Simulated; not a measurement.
Run report: Ga4N4F, geometry relaxation (part 1 of 3)

System: Ga4N4F (slab, 9 atoms in the cell).
Method: DFT PBEsol, scalar-relativistic, plane waves, PAW, spin-polarised.

The structure derives from an entry of the Crystallography Open Database. The input holds or restrains some coordinates. Forces given for the steps count only the free coordinates. It belongs to a series of runs on one base structure; here: F over the place (0/3, 1/3) of the surface cell, its height relaxed. Figures and captions count atoms from 1; the log counts them from 0 in places.

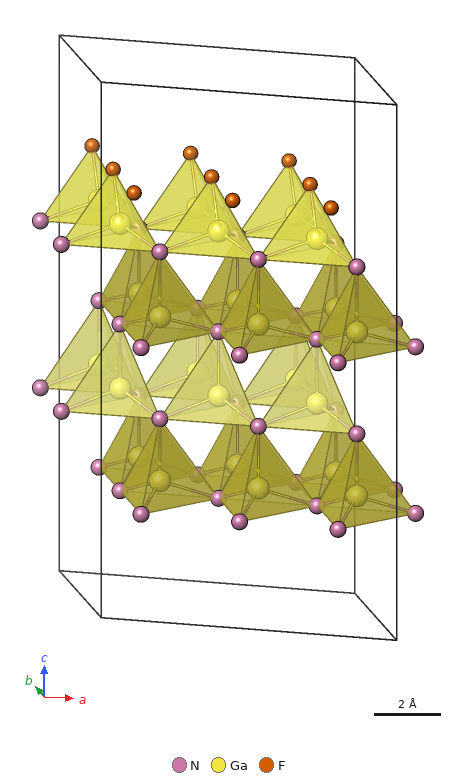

*The input geometry (polyhedral view of the 3 × 2 repeat of the cell, with the vacuum cut short, seen slightly off an axis; polyhedra are completed across the faces of the cell). An atom can appear more than once, as a periodic image.*

**The input**
```yaml
crystal:
  lattice:
    - [3.1825784858, 0.0, 0.0]
    - [-1.5912892429, 2.7561938182, 0.0]
    - [0.0, 0.0, 27.4179595827]
  atoms:
    - { symbol: "N", position: [0.3333333333, 0.6666666667, 0.3100157754] }
    - { symbol: Ga, position: [0.6666666667, 0.3333333333, 0.3333515916] }
    - { symbol: "N", position: [0.6666666667, 0.3333333333, 0.404578357] }
    - { symbol: Ga, position: [0.3333333333, 0.6666666667, 0.4279141731] }
    - { symbol: "N", position: [0.3333333333, 0.6666666667, 0.5015475037] }
    - { symbol: Ga, position: [0.6666666667, 0.3333333333, 0.5217419657] }
    - { symbol: "N", position: [0.6666666667, 0.3333333333, 0.5965440611] }
    - { symbol: Ga, position: [0.3333333333, 0.6666666667, 0.6172606048] }
    - { symbol: F, position: [0.3333333333, 1.0, 0.6705103733], spin: 1.0 }
basis:
  ecutwfc: 420
kpoints:
  mp_grid: { grid: [9, 9, 1] }
hamiltonian:
  xc: pbesol
scf:
  occupations: { method: gaussian, width: 0.05 }
output:
  forces: true
  eigenvalues: true
  populations: true
  write_density: true
  write_potential: true
  elf: true
  volumetric_format: npy
magnetization:
  spin_polarized: true
relax:
  adjacent_minimum: "off"
  f_tol: 0.02
  max_steps: 25
  constraints: [{ sites: [0, 1, 2, 3, 4, 5, 6, 7] }, { site: 8, fix: xy }]
efield:
  axis: 3
  dipole_correction: true
  ramp_width: 0.04
```

Launch command:
```bash
dft run input.yaml --threads 4 --pin off --max-ram 10240MiB --backend cpu --events-out ev --progress --plain --runs-dir out
```

**Output**
```
Engine: dft, aarch64-unknown-linux-gnu
Pseudopotentials: kind: paw
Pseudopotential: N, paw, valence charge 5, recommended cutoff 420 eV (normal), N.paw
Pseudopotential: Ga, paw, valence charge 13, recommended cutoff 420 eV (normal), Ga.paw
Pseudopotential: F, paw, valence charge 7, recommended cutoff 420 eV (normal), F.paw
Functional definition: PBEsol
  exchange = pbesol_x
  correlation = pbesol_c
Crystal: 9 atoms, lattice volume = 240.505 Å³
Basis set: ecut = 420 eV, 4723 PW (Γ), exchange–correlation on 48×48×384 points (8 copies of the dense FFT grid, shifted against one another)
Bands: 49, of which v1, the nominal top of the filled ones, is band 40 counted from 1 (39 counted from 0)
Symmetry: 1 space group operations
k-points: 41 of 81 (time reversal used)
Non-local potential: N, projectors of the file, l = 0: 2, l = 1: 2, l = 2: 1
Non-local potential: Ga, projectors of the file, l = 0: 2, l = 1: 2, l = 2: 3, l = 3: 1
Non-local potential: F, projectors of the file, l = 0: 2, l = 1: 2, l = 2: 1
PAW form: soft (Blöchl's): semilocal exchange-correlation on the pseudo side does not see the compensation charge
PAW frozen core: N, regenerated for the run's functional, and the local potential with it (the file was generated under x = pbe(κ = 0.804, μ = 0.2195149727645171), c = pbe(β = 0.06672455060314922))
PAW frozen core: Ga, regenerated for the run's functional, and the local potential with it (the file was generated under x = pbe(κ = 0.804, μ = 0.2195149727645171), c = pbe(β = 0.06672455060314922))
PAW frozen core: F, regenerated for the run's functional, and the local potential with it (the file was generated under x = pbe(κ = 0.804, μ = 0.2195149727645171), c = pbe(β = 0.06672455060314922))
PAW one-centre angular grid: N, 110 points (default); XC on 64 Gauss nodes
PAW one-centre angular grid: Ga, 590 points (default); XC on 64 Gauss nodes
PAW one-centre angular grid: F, 110 points (default); XC on 64 Gauss nodes
Initial density: superposition of atomic densities (neutral atoms: chi_scale 0, normalization atom)
Starting moments: Σ|m| = 1 μB on 1 of 9 sites
Initial wavefunctions: pseudopotential atomic-orbital guess
Functional: x = pbesol(κ = 0.804, μ = 0.12345679012345678), c = pbesol(β = 0.046)
SCF iter   1: F=—  HF=-17294.836467 eV  |F-HF|=—  |Δ(HF+E_count)|=         —  Δρ=5.65e-2 (↑4.45e-2 ↓5.65e-2)  dr2=2.64e1  dr2_m=1.07e0  M=0.067 μB ∫|m|=0.212 μB  β_m=0.30  ethr=3.10e-3  p=-0.000 e·Å  D=-4.38e-6 V/Å  ΔV_dip=0.00 eV  dr2_dipole=2.01e0  V_vac-E_F(+/−)=10.32/10.32 eV  ⟨swp⟩=7.6  Hψ=17959  notcnv=0  defer=15
efield: sawtooth ramp at fractional position 0.9703 (placed from the atoms, in the widest stretch of the axis that holds none; the zero of the levels goes with the place), width 0.0400; the density the first Hamiltonian is built on has a dipole p = -0.000 e·Å; the dipole correction subtracts the counter field D = -4.38e-6 V/Å, which shifts the + side's vacuum level by +0.00 eV against the − side's; the planar-averaged density in the ramp window peaks in size at 8.9e-6 e/Å³
preconditioner: auto → LDOS  [metal: Δε(μ)=0.009 eV  Ē_g=15.771 eV  σ=0.050 eV  W_gap=0.10  n_scr=18 (ndim 8)  ℏωp=21.3 eV  f_vac=0.549  D(μ)=18.94/eV (n_scr^D=194)]
spin=Collinear: LDOS preconditioning applied to the charge; magnetization (m = ρ↑ − ρ↓) channel mixes plain (no charge-response kernel on spin).
SCF iter   2: F=—  HF=-17290.861146 eV  |F-HF|=—  |Δ(HF+E_count)|=    3.98e0  Δρ=3.31e-2 (↑2.93e-2 ↓3.31e-2)  dr2=1.23e1  dr2_m=5.64e-1  M=0.203 μB ∫|m|=0.322 μB  β_m=0.30  ethr=3.10e-3  p=0.019 e·Å  D=1.41e-2 V/Å  ΔV_dip=-0.39 eV  dr2_dipole=2.26e0  V_vac-E_F(+/−)=9.50/9.88 eV  ⟨swp⟩=2.9  Hψ=8807  notcnv=0  defer=196  κ⁻¹=1.0e0(r=1)
SCF iter   3: F=—  HF=-17289.107678 eV  |F-HF|=—  |Δ(HF+E_count)|=    1.75e0  Δρ=2.36e-2 (↑2.36e-2 ↓1.86e-2)  dr2=5.53e0  dr2_m=3.63e-1  M=0.493 μB ∫|m|=0.579 μB  β_m=0.30  ethr=3.10e-3  p=0.003 e·Å  D=2.17e-3 V/Å  ΔV_dip=-0.06 eV  dr2_dipole=1.68e0  V_vac-E_F(+/−)=9.20/9.26 eV  ⟨swp⟩=3.5  Hψ=7220  notcnv=0  defer=202  κ⁻¹=2.8e-2(r=2)
SCF iter   4: F=—  HF=-17288.780246 eV  |F-HF|=—  |Δ(HF+E_count)|=   3.27e-1  Δρ=2.41e-2 (↑1.80e-2 ↓2.41e-2)  dr2=1.92e1  dr2_m=1.02e-1  M=0.563 μB ∫|m|=0.621 μB  β_m=0.30  ethr=3.10e-3  p=-0.090 e·Å  D=-6.81e-2 V/Å  ΔV_dip=1.87 eV  dr2_dipole=9.28e0  V_vac-E_F(+/−)=9.93/8.07 eV  ⟨swp⟩=2.9  Hψ=6632  notcnv=0  defer=292  κ⁻¹=1.8e-3(r=3)
SCF iter   5: F=—  HF=-17288.543009 eV  |F-HF|=—  |Δ(HF+E_count)|=   2.37e-1  Δρ=1.35e-2 (↑1.35e-2 ↓1.16e-2)  dr2=3.22e0  dr2_m=5.60e-2  M=0.605 μB ∫|m|=0.650 μB  β_m=0.30  ethr=3.10e-3  p=-0.068 e·Å  D=-5.14e-2 V/Å  ΔV_dip=1.41 eV  dr2_dipole=1.33e0  V_vac-E_F(+/−)=9.73/8.32 eV  ⟨swp⟩=2.0  Hψ=4380  notcnv=0  defer=294  κ⁻¹=1.0e-3(r=4)
SCF iter   6: F=—  HF=-17288.560673 eV  |F-HF|=—  |Δ(HF+E_count)|=   1.77e-2  Δρ=1.49e-2 (↑7.88e-3 ↓1.49e-2)  dr2=1.80e0  dr2_m=2.48e-1  M=0.790 μB ∫|m|=0.851 μB  β_m=0.30  ethr=3.10e-3  p=-0.069 e·Å  D=-5.16e-2 V/Å  ΔV_dip=1.42 eV  dr2_dipole=9.26e-1  V_vac-E_F(+/−)=9.48/8.07 eV  ⟨swp⟩=2.1  Hψ=5132  notcnv=0  defer=262  κ⁻¹=1.2e-4(r=5)
SCF iter   7: F=—  HF=-17288.623929 eV  |F-HF|=—  |Δ(HF+E_count)|=   6.33e-2  Δρ=1.38e-2 (↑5.93e-3 ↓1.38e-2)  dr2=2.29e0  dr2_m=1.80e-1  M=0.858 μB ∫|m|=0.914 μB  β_m=0.30  ethr=2.28e-3  p=-0.073 e·Å  D=-5.52e-2 V/Å  ΔV_dip=1.51 eV  dr2_dipole=1.21e0  V_vac-E_F(+/−)=9.36/7.84 eV  ⟨swp⟩=1.0  Hψ=3962  notcnv=0  defer=262  κ⁻¹=5.3e-5(r=6)
SCF iter   8: F=—  HF=-17288.662796 eV  |F-HF|=—  |Δ(HF+E_count)|=   3.89e-2  Δρ=1.26e-2 (↑4.69e-3 ↓1.26e-2)  dr2=2.27e0  dr2_m=1.31e-1  M=0.946 μB ∫|m|=0.995 μB  β_m=0.30  ethr=2.28e-3  p=-0.084 e·Å  D=-6.34e-2 V/Å  ΔV_dip=1.74 eV  dr2_dipole=1.21e0  V_vac-E_F(+/−)=9.35/7.61 eV  ⟨swp⟩=1.1  Hψ=3992  notcnv=0  defer=262  κ⁻¹=2.0e-5(r=7)
SCF iter   9: F=—  HF=-17288.687383 eV  |F-HF|=—  |Δ(HF+E_count)|=   2.46e-2  Δρ=1.06e-2 (↑3.57e-3 ↓1.06e-2)  dr2=2.26e0  dr2_m=8.02e-2  M=0.960 μB ∫|m|=1.007 μB  β_m=0.30  ethr=2.28e-3  p=-0.093 e·Å  D=-6.97e-2 V/Å  ΔV_dip=1.91 eV  dr2_dipole=1.22e0  V_vac-E_F(+/−)=9.30/7.38 eV  ⟨swp⟩=1.2  Hψ=3907  notcnv=0  defer=262  κ⁻¹=1.1e-5(r=8)
SCF iter  10: F=—  HF=-17288.682275 eV  |F-HF|=—  |Δ(HF+E_count)|=   5.11e-3  Δρ=8.06e-3 (↑2.86e-3 ↓8.06e-3)  dr2=1.47e0  dr2_m=4.10e-2  M=0.968 μB ∫|m|=1.014 μB  β_m=0.30  ethr=2.28e-3  p=-0.113 e·Å  D=-8.50e-2 V/Å  ΔV_dip=2.33 eV  dr2_dipole=7.88e-1  V_vac-E_F(+/−)=9.42/7.09 eV  ⟨swp⟩=1.5  Hψ=4097  notcnv=0  defer=262  κ⁻¹=6.7e-6(r=8)
SCF iter  11: F=—  HF=-17288.659049 eV  |F-HF|=—  |Δ(HF+E_count)|=   2.32e-2  Δρ=2.09e-3 (↑2.09e-3 ↓1.85e-3)  dr2=2.72e-2  dr2_m=3.78e-3  M=0.872 μB ∫|m|=0.923 μB  β_m=0.30  ethr=1.87e-3  p=-0.142 e·Å  D=-1.07e-1 V/Å  ΔV_dip=2.92 eV  dr2_dipole=4.97e-3  V_vac-E_F(+/−)=9.70/6.78 eV  ⟨swp⟩=2.0  Hψ=5003  notcnv=0  defer=284  κ⁻¹=2.7e-6(r=8)
SCF iter  12: F=—  HF=-17288.657286 eV  |F-HF|=—  |Δ(HF+E_count)|=   1.76e-3  Δρ=1.75e-3 (↑1.40e-3 ↓1.75e-3)  dr2=9.07e-2  dr2_m=2.63e-3  M=0.846 μB ∫|m|=0.901 μB  β_m=1.00  ethr=3.44e-5  p=-0.147 e·Å  D=-1.10e-1 V/Å  ΔV_dip=3.02 eV  dr2_dipole=4.89e-2  V_vac-E_F(+/−)=9.74/6.72 eV  ⟨swp⟩=2.1  Hψ=6355  notcnv=0  defer=305  κ⁻¹=7.0e-6(r=8)
SCF iter  13: F=—  HF=-17288.661806 eV  |F-HF|=—  |Δ(HF+E_count)|=   4.52e-3  Δρ=3.94e-3 (↑8.88e-4 ↓3.94e-3)  dr2=3.38e-1  dr2_m=9.30e-3  M=0.929 μB ∫|m|=0.982 μB  β_m=0.30  ethr=3.44e-5  p=-0.131 e·Å  D=-9.86e-2 V/Å  ΔV_dip=2.70 eV  dr2_dipole=1.72e-1  V_vac-E_F(+/−)=9.60/6.90 eV  ⟨swp⟩=2.3  Hψ=4538  notcnv=0  defer=305  κ⁻¹=8.1e-6(r=8)
SCF iter  14: F=—  HF=-17288.659611 eV  |F-HF|=—  |Δ(HF+E_count)|=   2.20e-3  Δρ=1.80e-3 (↑4.36e-4 ↓1.80e-3)  dr2=8.47e-2  dr2_m=1.27e-3  M=0.865 μB ∫|m|=0.926 μB  β_m=1.00  ethr=3.44e-5  p=-0.143 e·Å  D=-1.08e-1 V/Å  ΔV_dip=2.95 eV  dr2_dipole=4.69e-2  V_vac-E_F(+/−)=9.69/6.74 eV  ⟨swp⟩=1.6  Hψ=3968  notcnv=0  defer=306  κ⁻¹=2.7e-5(r=8)
SCF iter  15: F=—  HF=-17288.659383 eV  |F-HF|=—  |Δ(HF+E_count)|=   2.28e-4  Δρ=1.68e-3 (↑8.96e-4 ↓1.68e-3)  dr2=1.39e-1  dr2_m=4.17e-4  M=0.874 μB ∫|m|=0.937 μB  β_m=1.00  ethr=3.44e-5  p=-0.138 e·Å  D=-1.04e-1 V/Å  ΔV_dip=2.85 eV  dr2_dipole=7.59e-2  V_vac-E_F(+/−)=9.67/6.82 eV  ⟨swp⟩=1.1  Hψ=4380  notcnv=0  defer=303  κ⁻¹=2.0e-5(r=8)
SCF iter  16: F=—  HF=-17288.657376 eV  |F-HF|=—  |Δ(HF+E_count)|=   2.01e-3  Δρ=1.18e-3 (↑1.02e-3 ↓1.18e-3)  dr2=6.43e-4  dr2_m=2.65e-3  M=0.901 μB ∫|m|=0.962 μB  β_m=0.30  ethr=3.44e-5  p=-0.132 e·Å  D=-9.92e-2 V/Å  ΔV_dip=2.72 eV  dr2_dipole=2.09e-4  V_vac-E_F(+/−)=9.61/6.89 eV  ⟨swp⟩=1.0  Hψ=3788  notcnv=0  defer=303  κ⁻¹=6.8e-6(r=8)
SCF iter  17: F=—  HF=-17288.658867 eV  |F-HF|=—  |Δ(HF+E_count)|=   1.49e-3  Δρ=2.14e-3 (↑6.56e-4 ↓2.14e-3)  dr2=5.41e-2  dr2_m=4.16e-3  M=0.912 μB ∫|m|=0.974 μB  β_m=0.30  ethr=8.14e-7  p=-0.131 e·Å  D=-9.84e-2 V/Å  ΔV_dip=2.70 eV  dr2_dipole=2.88e-2  V_vac-E_F(+/−)=9.59/6.89 eV  ⟨swp⟩=2.0  Hψ=5517  notcnv=0  defer=302  κ⁻¹=3.3e-6(r=8)
SCF iter  18: F=—  HF=-17288.659186 eV  |F-HF|=—  |Δ(HF+E_count)|=   3.19e-4  Δρ=9.70e-4 (↑4.12e-4 ↓9.70e-4)  dr2=7.49e-3  dr2_m=1.02e-3  M=0.900 μB ∫|m|=0.964 μB  β_m=1.20  ethr=8.14e-7  p=-0.134 e·Å  D=-1.01e-1 V/Å  ΔV_dip=2.76 eV  dr2_dipole=3.96e-3  V_vac-E_F(+/−)=9.61/6.85 eV  ⟨swp⟩=2.0  Hψ=6510  notcnv=0  defer=302
Mixer restart at iter 18: flushing history
spin-set hold released at iteration 18 (site moments' squared step at or under half its running peak, from the soft ceiling on): the magnetisation degrees of freedom join the quasi-Newton model from the next iteration; the mixer history was flushed
SCF iter  19: F=—  HF=-17288.660677 eV  |F-HF|=—  |Δ(HF+E_count)|=   1.49e-3  Δρ=1.92e-3 (↑4.61e-4 ↓1.92e-3)  dr2=1.24e-1  dr2_m=1.26e-3  M=0.913 μB ∫|m|=0.979 μB  β_m=0.65  ethr=8.14e-7  p=-0.134 e·Å  D=-1.01e-1 V/Å  ΔV_dip=2.76 eV  dr2_dipole=6.57e-2  V_vac-E_F(+/−)=9.59/6.82 eV  ⟨swp⟩=2.1  Hψ=7025  notcnv=0  defer=302  recentre
density mixer auto → msr1: a metal under ldos (density of states about μ 0.74 of a free-electron gas's, 18 screened modes)
SCF iter  20: F=—  HF=-17288.659715 eV  |F-HF|=—  |Δ(HF+E_count)|=   9.61e-4  Δρ=1.21e-3 (↑1.68e-4 ↓1.21e-3)  dr2=2.84e-2  dr2_m=9.48e-4  M=0.903 μB ∫|m|=0.969 μB  β_m=0.82  ethr=8.14e-7  p=-0.134 e·Å  D=-1.01e-1 V/Å  ΔV_dip=2.76 eV  dr2_dipole=1.51e-2  V_vac-E_F(+/−)=9.60/6.84 eV  ⟨swp⟩=2.0  Hψ=6886  notcnv=0  defer=299
SCF iter  21: F=—  HF=-17288.659247 eV  |F-HF|=—  |Δ(HF+E_count)|=   4.68e-4  Δρ=4.88e-4 (↑2.69e-4 ↓4.88e-4)  dr2=8.13e-3  dr2_m=3.79e-5  M=0.895 μB ∫|m|=0.962 μB  β_m=0.88  ethr=8.14e-7  p=-0.136 e·Å  D=-1.02e-1 V/Å  ΔV_dip=2.81 eV  dr2_dipole=4.25e-3  V_vac-E_F(+/−)=9.62/6.81 eV  ⟨swp⟩=2.0  Hψ=6861  notcnv=0  defer=299
SCF iter  22: F=—  HF=-17288.659611 eV  |F-HF|=—  |Δ(HF+E_count)|=   3.64e-4  Δρ=1.46e-4 (↑9.28e-5 ↓1.46e-4)  dr2=5.16e-4  dr2_m=4.04e-6  M=0.892 μB ∫|m|=0.959 μB  β_m=0.77  ethr=8.14e-7  p=-0.136 e·Å  D=-1.02e-1 V/Å  ΔV_dip=2.81 eV  dr2_dipole=2.20e-4  V_vac-E_F(+/−)=9.62/6.81 eV  ⟨swp⟩=2.0  Hψ=7084  notcnv=0  defer=298
SCF iter  23: F=—  HF=-17288.659613 eV  |F-HF|=—  |Δ(HF+E_count)|=   2.19e-6  Δρ=5.97e-5 (↑4.97e-5 ↓5.97e-5)  dr2=7.82e-5  dr2_m=5.01e-7  M=0.891 μB ∫|m|=0.958 μB  β_m=0.74  ethr=6.53e-7  p=-0.136 e·Å  D=-1.03e-1 V/Å  ΔV_dip=2.81 eV  dr2_dipole=1.31e-5  V_vac-E_F(+/−)=9.62/6.81 eV  ⟨swp⟩=2.4  Hψ=6959  notcnv=0  defer=298
SCF iter  24: F=—  HF=-17288.659621 eV  |F-HF|=—  |Δ(HF+E_count)|=   8.37e-6  Δρ=4.12e-5 (↑3.54e-5 ↓4.12e-5)  dr2=3.40e-5  dr2_m=1.73e-7  M=0.891 μB ∫|m|=0.958 μB  β_m=0.72  ethr=9.90e-8  p=-0.136 e·Å  D=-1.03e-1 V/Å  ΔV_dip=2.81 eV  dr2_dipole=2.45e-6  V_vac-E_F(+/−)=9.62/6.81 eV  ⟨swp⟩=2.6  Hψ=6498  notcnv=0  defer=298
SCF iter  25: F=—  HF=-17288.659623 eV  |F-HF|=—  |Δ(HF+E_count)|=   1.42e-6  Δρ=2.99e-5 (↑2.63e-5 ↓2.99e-5)  dr2=1.94e-5  dr2_m=2.14e-7  M=0.891 μB ∫|m|=0.958 μB  β_m=0.76  ethr=4.30e-8  p=-0.136 e·Å  D=-1.03e-1 V/Å  ΔV_dip=2.81 eV  dr2_dipole=3.84e-6  V_vac-E_F(+/−)=9.62/6.81 eV  ⟨swp⟩=2.1  Hψ=4647  notcnv=0  defer=298
SCF iter  26: F=—  HF=-17288.659627 eV  |F-HF|=—  |Δ(HF+E_count)|=   4.13e-6  Δρ=1.22e-5 (↑1.12e-5 ↓1.22e-5)  dr2=2.44e-6  dr2_m=1.10e-7  M=0.891 μB ∫|m|=0.958 μB  β_m=0.79  ethr=1.27e-8  p=-0.136 e·Å  D=-1.03e-1 V/Å  ΔV_dip=2.81 eV  dr2_dipole=5.14e-7  V_vac-E_F(+/−)=9.62/6.81 eV  ⟨swp⟩=22.9  Hψ=42838  notcnv=0
iter 27 did not close the SCF: its close was put off until two iterations running show no level that it waits for move by more than its bar (scf_convergence_deferred on its scf_iter line)
SCF iter  27: F=-17288.659627 eV  HF=-17288.659629 eV  |F-HF|=1.75e-6  |Δ(HF+E_count)|=   1.90e-6  Δρ=7.19e-6 (↑7.19e-6 ↓6.63e-6)  dr2=1.60e-6  dr2_m=3.59e-8  M=0.891 μB ∫|m|=0.958 μB  β_m=0.73  ethr=3.09e-9  p=-0.136 e·Å  D=-1.03e-1 V/Å  ΔV_dip=2.81 eV  dr2_dipole=7.79e-7  V_vac-E_F(+/−)=9.62/6.81 eV  ⟨swp⟩=14.0  Hψ=35448  notcnv=0
iter 28 did not close the SCF: its close was put off until two iterations running show no level that it waits for move by more than its bar (scf_convergence_deferred on its scf_iter line)
SCF iter  28: F=-17288.659629 eV  HF=-17288.659629 eV  |F-HF|=5.35e-7  |Δ(HF+E_count)|=   2.64e-7  Δρ=4.13e-6 (↑4.13e-6 ↓3.73e-6)  dr2=6.00e-7  dr2_m=1.25e-8  M=0.891 μB ∫|m|=0.958 μB  β_m=0.71  ethr=2.03e-9  p=-0.136 e·Å  D=-1.03e-1 V/Å  ΔV_dip=2.81 eV  dr2_dipole=2.97e-7  V_vac-E_F(+/−)=9.62/6.81 eV  ⟨swp⟩=12.2  Hψ=33799  notcnv=0
SCF iter  29: F=-17288.659629 eV  HF=-17288.659629 eV  |F-HF|=6.75e-8  |Δ(HF+E_count)|=   1.93e-7  Δρ=2.03e-6 (↑2.03e-6 ↓1.95e-6)  dr2=1.48e-7  dr2_m=4.43e-9  M=0.891 μB ∫|m|=0.958 μB  ethr=7.59e-10  p=-0.136 e·Å  D=-1.03e-1 V/Å  ΔV_dip=2.81 eV  dr2_dipole=7.60e-8  V_vac-E_F(+/−)=9.62/6.81 eV  ⟨swp⟩=10.9  Hψ=32113  notcnv=0
SCF 1 converged in 29 iterations: F = -17288.659629 eV  dr2 = 1.48e-7
  greatest PAW one-centre occupation: 0.996 electrons in one spin orbital (limit 2), on the Ga atom at site 7 (counted from 0), in its partial waves of l = 2
```

Timing: the PBEsol relaxation behind this (9 atoms in its input) needed 3.4 min on 4 threads of Arm Neoverse V1, with a peak memory of 1.1 GiB. The host was shared, so the time is rough. The program was a development build.
